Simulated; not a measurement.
## Run report: Si, geometry relaxation (part 1 of 3)

System: Si (slab, 24 atoms in the cell).
Method: DFT PBEsol, scalar-relativistic, plane waves, PAW, no spin polarisation.

The structure derives from an entry of the Crystallography Open Database. The input holds or restrains some coordinates. Forces given for the steps count only the free coordinates. It belongs to a series of runs on one base structure; here: clean surface, atoms relaxed.

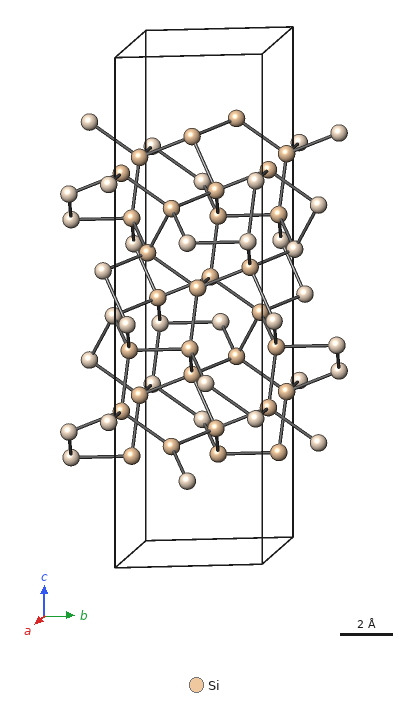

*The starting structure (ball-and-stick view of the cell of the calculation, with the vacuum cut short, seen slightly off an axis; neighbours outside the cell are drawn fainter). An atom can appear more than once, as a periodic image.*

Near neighbours in the periodic cell (some may lie outside the picture): Si has 2 Si at 2.36 to 2.38 Å; Si has 3 Si at 2.36 to 2.38 Å; Si has 4 Si at 2.36 to 2.38 Å.

**Input file**
```yaml
crystal:
  lattice:
    - [5.73464702, 0.0, 0.0]
    - [-1.91154901, 5.40667706, 0.0]
    - [0.0, 0.0, 31.0824011439]
  atoms:
    - { symbol: Si, position: [0.25, 0.956, 0.2895529196] }
    - { symbol: Si, position: [0.25, 0.544, 0.2895529196] }
    - { symbol: Si, position: [0.853, 0.353, 0.3205851997] }
    - { symbol: Si, position: [0.603, 0.603, 0.3338417097] }
    - { symbol: Si, position: [0.206, 0.0, 0.3648739898] }
    - { symbol: Si, position: [0.794, 0.0, 0.3648739898] }
    - { symbol: Si, position: [0.397, 0.397, 0.3959062798] }
    - { symbol: Si, position: [0.147, 0.647, 0.4091627798] }
    - { symbol: Si, position: [0.75, 0.456, 0.4401950699] }
    - { symbol: Si, position: [0.75, 0.044, 0.4401950699] }
    - { symbol: Si, position: [0.353, 0.853, 0.4712273499] }
    - { symbol: Si, position: [0.103, 0.103, 0.48448386] }
    - { symbol: Si, position: [0.706, 0.5, 0.51551614] }
    - { symbol: Si, position: [0.294, 0.5, 0.51551614] }
    - { symbol: Si, position: [0.897, 0.897, 0.5465484201] }
    - { symbol: Si, position: [0.647, 0.147, 0.5598049301] }
    - { symbol: Si, position: [0.25, 0.956, 0.5908372202] }
    - { symbol: Si, position: [0.25, 0.544, 0.5908372202] }
    - { symbol: Si, position: [0.853, 0.353, 0.6218695002] }
    - { symbol: Si, position: [0.603, 0.603, 0.6351260102] }
    - { symbol: Si, position: [0.206, 0.0, 0.6661582903] }
    - { symbol: Si, position: [0.794, 0.0, 0.6661582903] }
    - { symbol: Si, position: [0.397, 0.397, 0.6971905704] }
    - { symbol: Si, position: [0.147, 0.647, 0.7104470804] }
basis:
  ecutwfc: 420.0
  fft_grid_basis: typed
kpoints:
  mp_grid: { grid: [5, 5, 1] }
hamiltonian:
  xc: pbesol
  pseudopotentials: { kind: paw }
scf:
  occupations: { method: gaussian, width: 0.1 }
output:
  forces: true
  eigenvalues: true
efield:
  axis: 3
  dipole_correction: true
  ramp_width: 0.04
relax:
  adjacent_minimum: "off"
  f_tol: 0.04
  max_steps: 40
  constraints: [{ sites: [0, 1, 2, 3, 4, 5, 6, 7, 8, 9, 10, 11] }]
```

Machine: 4 threads of Arm Neoverse V1, 24 GiB of memory available, shared host.

Run as:
```bash
dft run input.yaml --threads 4 --pin off --max-ram 8847MiB --backend cpu --events-out ev --progress --plain --runs-dir out
```

**The program's output**
```
Engine: dft, aarch64-unknown-linux-gnu
Pseudopotentials: kind: paw
Pseudopotential: Si, paw, valence charge 4, recommended cutoff 420 eV (normal), Si.paw
Functional definition: PBEsol
  exchange = pbesol_x
  correlation = pbesol_c
Crystal: 24 atoms, lattice volume = 963.722 Å³
Basis set: ecut = 420 eV, 18883 PW (Γ), exchange–correlation on 80×80×432 points (8 copies of the dense FFT grid, shifted against one another)
Bands: 72, of which v1, the nominal top of the filled ones, is band 48 counted from 1 (47 counted from 0)
Symmetry: 1 space group operations
Space group: P1 (ITA 1), of the structure as read, at distance tolerance 9.9e-5 Å
k-points: 13 of 25 (time reversal used)
Non-local potential: Si, projectors of the file, l = 0: 2, l = 1: 2, l = 2: 2
PAW form: soft (Blöchl's): semilocal exchange-correlation on the pseudo side does not see the compensation charge
PAW frozen core: Si, regenerated for the run's functional, and the local potential with it (the file was generated under x = pbe(κ = 0.804, μ = 0.2195149727645171), c = pbe(β = 0.06672455060314922))
PAW one-centre angular grid: Si, 110 points (default); XC on 64 Gauss nodes
Initial density: superposition of atomic densities (neutral atoms: chi_scale 0, normalization atom), corrected by the library's trained network
Initial wavefunctions: pseudopotential atomic-orbital guess
Functional: x = pbesol(κ = 0.804, μ = 0.12345679012345678), c = pbesol(β = 0.046)
SCF iter   1: F=—  HF=-14905.734043 eV  |F-HF|=—  |Δ(HF+E_count)|=         —  Δρ=3.93e-3  dr2=2.75e0  ethr=1.77e-3  p=0.003 e·Å  D=5.43e-4 V/Å  ΔV_dip=-0.02 eV  dr2_dipole=2.06e0  V_vac-E_F(+/−)=4.86/4.88 eV  ⟨swp⟩=8.6  Hψ=5507  notcnv=0  defer=23
efield: sawtooth ramp at fractional position 0.9800 (placed from the atoms, in the widest stretch of the axis that holds none; the zero of the levels goes with the place), width 0.0400; the density the first Hamiltonian is built on has a dipole p = 0.003 e·Å; the dipole correction subtracts the counter field D = 5.43e-4 V/Å, which shifts the + side's vacuum level by -0.02 eV against the − side's; the planar-averaged density in the ramp window peaks in size at 1.6e-6 e/Å³
preconditioner: auto → LDOS  [metal: Δε(μ)=0.031 eV  Ē_g=7.280 eV  σ=0.100 eV  W_gap=0.17  n_scr=104 (ndim 8)  ℏωp=11.7 eV  f_vac=0.467  D(μ)=9.37/eV (n_scr^D=40)  β→1.0]
SCF iter   2: F=—  HF=-14905.672911 eV  |F-HF|=—  |Δ(HF+E_count)|=   6.11e-2  Δρ=1.95e-3  dr2=7.08e-1  ethr=1.77e-3  p=-0.070 e·Å  D=-1.31e-2 V/Å  ΔV_dip=0.41 eV  dr2_dipole=5.07e-1  V_vac-E_F(+/−)=5.07/4.66 eV  ⟨swp⟩=1.0  Hψ=1079  notcnv=0  defer=30
SCF iter   3: F=—  HF=-14905.657866 eV  |F-HF|=—  |Δ(HF+E_count)|=   1.50e-2  Δρ=3.69e-4  dr2=1.61e-2  ethr=7.38e-4  p=-0.046 e·Å  D=-8.67e-3 V/Å  ΔV_dip=0.27 eV  dr2_dipole=1.17e-2  V_vac-E_F(+/−)=5.03/4.76 eV  ⟨swp⟩=1.0  Hψ=730  notcnv=0  defer=87
SCF iter   4: F=—  HF=-14905.658184 eV  |F-HF|=—  |Δ(HF+E_count)|=   3.18e-4  Δρ=1.16e-4  dr2=5.47e-4  ethr=1.67e-5  p=-0.050 e·Å  D=-9.33e-3 V/Å  ΔV_dip=0.29 eV  dr2_dipole=2.15e-4  V_vac-E_F(+/−)=5.04/4.75 eV  ⟨swp⟩=1.4  Hψ=962  notcnv=0  defer=67
SCF iter   5: F=—  HF=-14905.658231 eV  |F-HF|=—  |Δ(HF+E_count)|=   4.76e-5  Δρ=4.79e-5  dr2=8.03e-5  ethr=5.70e-7  p=-0.051 e·Å  D=-9.60e-3 V/Å  ΔV_dip=0.30 eV  dr2_dipole=1.51e-5  V_vac-E_F(+/−)=5.05/4.75 eV  ⟨swp⟩=2.2  Hψ=1370  notcnv=0  defer=55
SCF iter   6: F=-14905.658228 eV  HF=-14905.658231 eV  |F-HF|=3.16e-6  |Δ(HF+E_count)|=   4.95e-7  Δρ=1.62e-5  dr2=6.81e-6  ethr=4.17e-8  p=-0.051 e·Å  D=-9.65e-3 V/Å  ΔV_dip=0.30 eV  dr2_dipole=2.49e-8  V_vac-E_F(+/−)=5.05/4.75 eV  ⟨swp⟩=21.3  Hψ=6406  notcnv=0
SCF 1 converged in 6 iterations: F = -14905.658228 eV  dr2 = 6.81e-6
  greatest PAW one-centre occupation: 0.703 electrons in one spin orbital (limit 2), on the Si atom at site 0 (counted from 0), in its partial waves of l = 0
relax step   1: F+E_penalty+E_count = -14905.65822780 eV  Δ(F+E_penalty+E_count) = +0.000e0 eV  max|allowed force component| = 7.685e-1 eV/Å  Δτ_max = 0.0000 Å  (6 SCF iters, dr2 threshold 4.00e-5 eV, accepted)
Initial density: handed on by an earlier stage of this run
Initial wavefunctions: those handed on with the density
iter 1 solved again at ethr=6.01e-5 eV; its pass at ethr=3.10e-3 eV (dr2=5.77e-2 eV) is discarded
SCF iter   1: F=—  HF=-14905.874937 eV  |F-HF|=—  |Δ(HF+E_count)|=         —  Δρ=2.00e-3  dr2=6.50e-2  ethr=6.01e-5  p=-0.051 e·Å  D=-9.65e-3 V/Å  ΔV_dip=0.30 eV  dr2_dipole=2.01e-3  V_vac-E_F(+/−)=5.06/4.76 eV  ⟨swp⟩=2.0  Hψ=3133  notcnv=0  defer=207
efield: sawtooth ramp at fractional position 0.9800 (handed on by an earlier solve), width 0.0400; the density the first Hamiltonian is built on has a dipole p = -0.051 e·Å; the dipole correction subtracts the counter field D = -9.65e-3 V/Å, which shifts the + side's vacuum level by +0.30 eV against the − side's; the planar-averaged density in the ramp window peaks in size at 5.5e-8 e/Å³
preconditioner: auto → LDOS  [metal: Δε(μ)=0.027 eV  Ē_g=7.306 eV  σ=0.100 eV  W_gap=0.15  n_scr=104 (ndim 8)  ℏωp=11.7 eV  f_vac=0.471  D(μ)=10.61/eV (n_scr^D=50)  β→1.0]
SCF iter   2: F=—  HF=-14905.864879 eV  |F-HF|=—  |Δ(HF+E_count)|=   1.01e-2  Δρ=1.02e-3  dr2=2.04e-2  ethr=6.01e-5  p=-0.042 e·Å  D=-7.87e-3 V/Å  ΔV_dip=0.24 eV  dr2_dipole=6.64e-4  V_vac-E_F(+/−)=4.99/4.75 eV  ⟨swp⟩=2.0  Hψ=1284  notcnv=0  defer=207
SCF iter   3: F=—  HF=-14905.862018 eV  |F-HF|=—  |Δ(HF+E_count)|=   2.86e-3  Δρ=1.94e-4  dr2=1.11e-3  ethr=2.12e-5  p=-0.045 e·Å  D=-8.49e-3 V/Å  ΔV_dip=0.26 eV  dr2_dipole=1.03e-5  V_vac-E_F(+/−)=5.01/4.75 eV  ⟨swp⟩=2.0  Hψ=1245  notcnv=0  defer=207
SCF iter   4: F=—  HF=-14905.861914 eV  |F-HF|=—  |Δ(HF+E_count)|=   1.05e-4  Δρ=5.91e-5  dr2=8.48e-5  ethr=1.16e-6  p=-0.044 e·Å  D=-8.22e-3 V/Å  ΔV_dip=0.26 eV  dr2_dipole=3.21e-6  V_vac-E_F(+/−)=5.01/4.75 eV  ⟨swp⟩=2.0  Hψ=1483  notcnv=0  defer=207
SCF iter   5: F=-14905.861917 eV  HF=-14905.861923 eV  |F-HF|=5.88e-6  |Δ(HF+E_count)|=   8.94e-6  Δρ=2.43e-5  dr2=1.48e-5  ethr=3.85e-8  p=-0.043 e·Å  D=-8.10e-3 V/Å  ΔV_dip=0.25 eV  dr2_dipole=1.18e-6  V_vac-E_F(+/−)=5.00/4.75 eV  ⟨swp⟩=18.8  Hψ=6408  notcnv=0
SCF 2 converged in 5 iterations: F = -14905.861917 eV  dr2 = 1.48e-5
relax step   2: F+E_penalty+E_count = -14905.86191668 eV  Δ(F+E_penalty+E_count) = -2.037e-1 eV  max|allowed force component| = 5.480e-1 eV/Å  Δτ_max = 0.1948 Å  (5 SCF iters, dr2 threshold 3.69e-5 eV, accepted)
[... from here on the SCF iterations and repeated set-up lines of each step are left out, up to the last step ...]
SCF 3 converged in 5 iterations: F = -14906.050991 eV  dr2 = 1.81e-5
relax step   3: F+E_penalty+E_count = -14906.05099106 eV  Δ(F+E_penalty+E_count) = -1.891e-1 eV  max|allowed force component| = 5.280e-1 eV/Å  Δτ_max = 0.1950 Å  (5 SCF iters, dr2 threshold 1.88e-5 eV, accepted)
SCF 4 converged in 5 iterations: F = -14906.208029 eV  dr2 = 9.75e-6
relax step   4: F+E_penalty+E_count = -14906.20802896 eV  Δ(F+E_penalty+E_count) = -1.570e-1 eV  max|allowed force component| = 4.530e-1 eV/Å  Δτ_max = 0.1952 Å  (5 SCF iters, dr2 threshold 1.00e-4 eV, accepted)
SCF 5 converged in 5 iterations: F = -14906.305520 eV  dr2 = 2.48e-5
relax step   5: F+E_penalty+E_count = -14906.30551997 eV  Δ(F+E_penalty+E_count) = -9.749e-2 eV  max|allowed force component| = 1.775e-1 eV/Å  Δτ_max = 0.1949 Å  (5 SCF iters, dr2 threshold 1.00e-4 eV, accepted)
SCF 6 converged in 7 iterations: F = -14906.368998 eV  dr2 = 4.60e-7
relax step   6: F+E_penalty+E_count = -14906.36899797 eV  Δ(F+E_penalty+E_count) = -6.348e-2 eV  max|allowed force component| = 1.674e-1 eV/Å  Δτ_max = 0.1941 Å  (7 SCF iters, dr2 threshold 4.84e-6 eV, accepted)
SCF 7 converged in 6 iterations: F = -14906.460074 eV  dr2 = 2.70e-6
relax step   7: F+E_penalty+E_count = -14906.46007372 eV  Δ(F+E_penalty+E_count) = -9.108e-2 eV  max|allowed force component| = 3.674e-1 eV/Å  Δτ_max = 0.1951 Å  (6 SCF iters, dr2 threshold 4.30e-6 eV, accepted)
SCF 8 converged in 5 iterations: F = -14906.562046 eV  dr2 = 4.19e-5
relax step   8: F+E_penalty+E_count = -14906.56204603 eV  Δ(F+E_penalty+E_count) = -1.020e-1 eV  max|allowed force component| = 3.227e-1 eV/Å  Δτ_max = 0.1947 Å  (5 SCF iters, dr2 threshold 1.00e-4 eV, accepted)
SCF 9 converged in 6 iterations: F = -14906.632946 eV  dr2 = 7.88e-6
relax step   9: F+E_penalty+E_count = -14906.63294578 eV  Δ(F+E_penalty+E_count) = -7.090e-2 eV  max|allowed force component| = 2.928e-1 eV/Å  Δτ_max = 0.1961 Å  (6 SCF iters, dr2 threshold 8.04e-5 eV, accepted)
SCF 10 converged in 6 iterations: F = -14906.628827 eV  dr2 = 3.48e-6
relax step  10: F+E_penalty+E_count = -14906.62882718 eV  Δ(F+E_penalty+E_count) = +4.119e-3 eV  max|allowed force component| = 2.653e-1 eV/Å  Δτ_max = 0.2000 Å  (6 SCF iters, dr2 threshold 6.61e-5 eV, rejected (line search))
SCF 11 converged in 7 iterations: F = -14906.668661 eV  dr2 = 6.28e-8
relax step  11: F+E_penalty+E_count = -14906.66866087 eV  Δ(F+E_penalty+E_count) = -3.572e-2 eV  max|allowed force component| = 1.043e-1 eV/Å  Δτ_max = 0.0975 Å  (7 SCF iters, accepted)
SCF 12 converged in 7 iterations: F = -14906.676304 eV  dr2 = 3.69e-8
relax step  12: F+E_penalty+E_count = -14906.67630384 eV  Δ(F+E_penalty+E_count) = -7.643e-3 eV  max|allowed force component| = 6.484e-2 eV/Å  Δτ_max = 0.0886 Å  (7 SCF iters, accepted)
SCF 13 converged in 6 iterations: F = -14906.679331 eV  dr2 = 4.10e-8
relax step  13: F+E_penalty+E_count = -14906.67933103 eV  Δ(F+E_penalty+E_count) = -3.027e-3 eV  max|allowed force component| = 3.031e-2 eV/Å  Δτ_max = 0.0255 Å  (6 SCF iters, accepted)
SCF iter   1: F=—  HF=-14906.682535 eV  |F-HF|=—  |Δ(HF+E_count)|=         —  Δρ=8.43e-4  dr2=9.30e-3  ethr=8.68e-5  p=-0.027 e·Å  D=-5.11e-3 V/Å  ΔV_dip=0.16 eV  dr2_dipole=2.00e-3  V_vac-E_F(+/−)=4.92/4.76 eV  ⟨swp⟩=2.2  Hψ=1914  notcnv=0  defer=208
efield: sawtooth ramp at fractional position 0.9800 (handed on by an earlier solve), width 0.0400; the density the first Hamiltonian is built on has a dipole p = -0.027 e·Å; the dipole correction subtracts the counter field D = -5.11e-3 V/Å, which shifts the + side's vacuum level by +0.16 eV against the − side's; the planar-averaged density in the ramp window peaks in size at 4.0e-8 e/Å³
preconditioner: auto → LDOS  [metal: Δε(μ)=0.035 eV  Ē_g=7.351 eV  σ=0.100 eV  W_gap=0.19  n_scr=104 (ndim 8)  ℏωp=11.7 eV  f_vac=0.477  D(μ)=6.46/eV (n_scr^D=10)  β→1.0]
SCF iter   2: F=—  HF=-14906.681616 eV  |F-HF|=—  |Δ(HF+E_count)|=   9.20e-4  Δρ=2.27e-4  dr2=1.58e-3  ethr=9.68e-6  p=-0.030 e·Å  D=-5.63e-3 V/Å  ΔV_dip=0.18 eV  dr2_dipole=1.04e-6  V_vac-E_F(+/−)=4.93/4.76 eV  ⟨swp⟩=2.4  Hψ=1573  notcnv=0  defer=208
SCF iter   3: F=—  HF=-14906.681367 eV  |F-HF|=—  |Δ(HF+E_count)|=   2.48e-4  Δρ=1.05e-4  dr2=5.47e-4  ethr=1.65e-6  p=-0.032 e·Å  D=-5.95e-3 V/Å  ΔV_dip=0.18 eV  dr2_dipole=3.71e-6  V_vac-E_F(+/−)=4.94/4.76 eV  ⟨swp⟩=2.1  Hψ=1287  notcnv=0  defer=208
SCF iter   4: F=—  HF=-14906.681266 eV  |F-HF|=—  |Δ(HF+E_count)|=   1.01e-4  Δρ=2.23e-5  dr2=1.24e-5  ethr=5.70e-7  p=-0.031 e·Å  D=-5.77e-3 V/Å  ΔV_dip=0.18 eV  dr2_dipole=5.71e-7  V_vac-E_F(+/−)=4.94/4.76 eV  ⟨swp⟩=2.0  Hψ=1121  notcnv=0  defer=208
SCF iter   5: F=—  HF=-14906.681193 eV  |F-HF|=—  |Δ(HF+E_count)|=   7.29e-5  Δρ=5.38e-6  dr2=7.62e-7  ethr=1.29e-8  p=-0.031 e·Å  D=-5.79e-3 V/Å  ΔV_dip=0.18 eV  dr2_dipole=2.69e-8  V_vac-E_F(+/−)=4.94/4.76 eV  ⟨swp⟩=2.8  Hψ=1704  notcnv=0  defer=208
SCF iter   6: F=-14906.681194 eV  HF=-14906.681194 eV  |F-HF|=5.21e-8  |Δ(HF+E_count)|=   3.94e-7  Δρ=1.85e-6  dr2=7.50e-8  ethr=1.04e-10  p=-0.031 e·Å  D=-5.79e-3 V/Å  ΔV_dip=0.18 eV  dr2_dipole=6.32e-9  V_vac-E_F(+/−)=4.94/4.76 eV  ⟨swp⟩=17.3  Hψ=6064  notcnv=0
SCF 14 converged in 6 iterations: F = -14906.681194 eV  dr2 = 7.50e-8
relax step  14: F+E_penalty+E_count = -14906.68119376 eV  Δ(F+E_penalty+E_count) = -1.863e-3 eV  max|allowed force component| = 1.678e-2 eV/Å  Δτ_max = 0.0443 Å  (6 SCF iters, accepted)
```

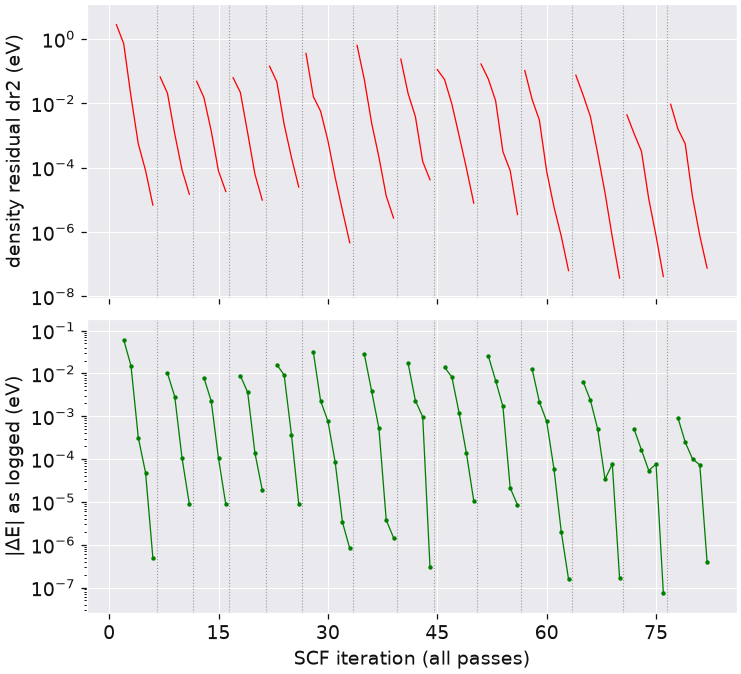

*Convergence of the self-consistent field: density residual dr2 and size of the energy change against the SCF iteration. The dotted lines part the SCF passes of the relaxation: geometry steps, rejected trials and re-solves on a re-selected basis.*

The 14 passes take 5 to 7 iterations each, 82 in all.

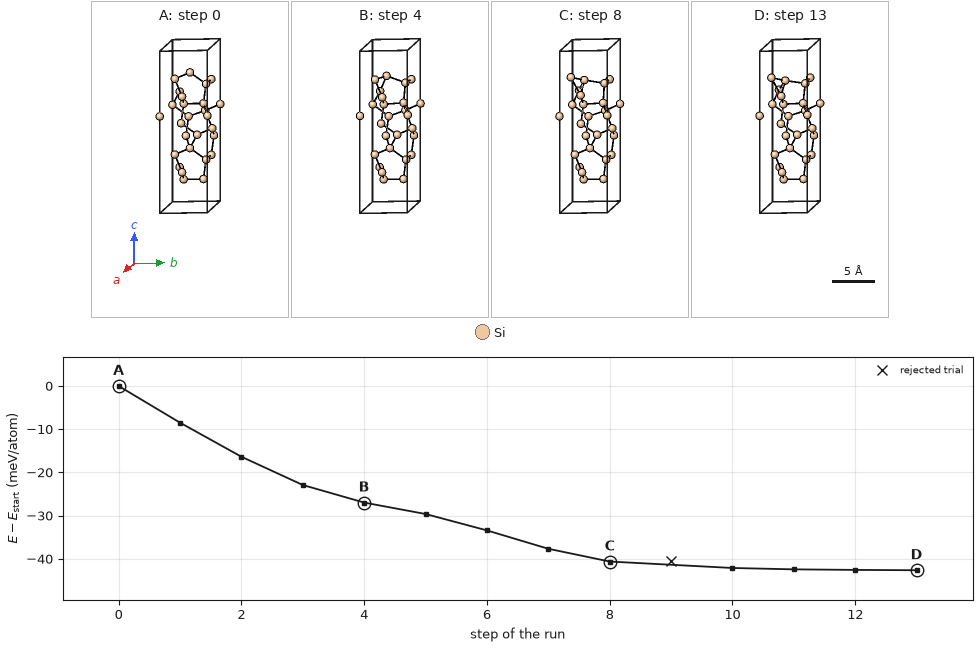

*Frames of the restrained relaxation (ball-and-stick view of the cell of the calculation, with the vacuum cut short (origin shifted), seen slightly off an axis) above the curves, on which the letters mark them (the first geometry is step 0 here and step 1 in the log).*

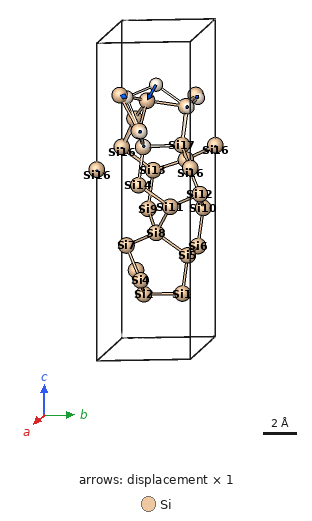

*Start (faint) and end (solid) with the displacements as blue arrows, at true length (ball-and-stick view of the cell of the calculation, with the vacuum cut short (origin shifted), seen slightly off an axis).*

Over 13 geometry steps the energy falls by 42.6 meV per atom. Largest force component: 0.77 eV/Å at the start, 0.017 eV/Å at the end. The line search rejected the trial step at point 9 (counted from 0) and went back. The largest move is that of Si24, 1.12 Å. The cell doesn't change. Distances before and after: Si20–Si24 3.581 → 2.605 Å, Si19–Si24 3.372 → 2.471 Å, Si20–Si23 2.363 → 2.492 Å, Si18–Si19 2.377 → 2.463 Å. New bonds form: Si19–Si24 (3.37 → 2.47 Å). Among the angles that change: Si20–Si23–Si24 98.1° → 64.8°, Si21–Si23–Si24 118.0° → 89.9°, Si17–Si21–Si24 118.0° → 92.7°. (Atoms are counted from 1 in the order of the input.)

Run time: the PBEsol relaxation behind this (24 atoms in its input) took 8.1 min of wall time on 4 threads of Arm Neoverse V1. The machine was shared, so the time is rough. The program was a development build.
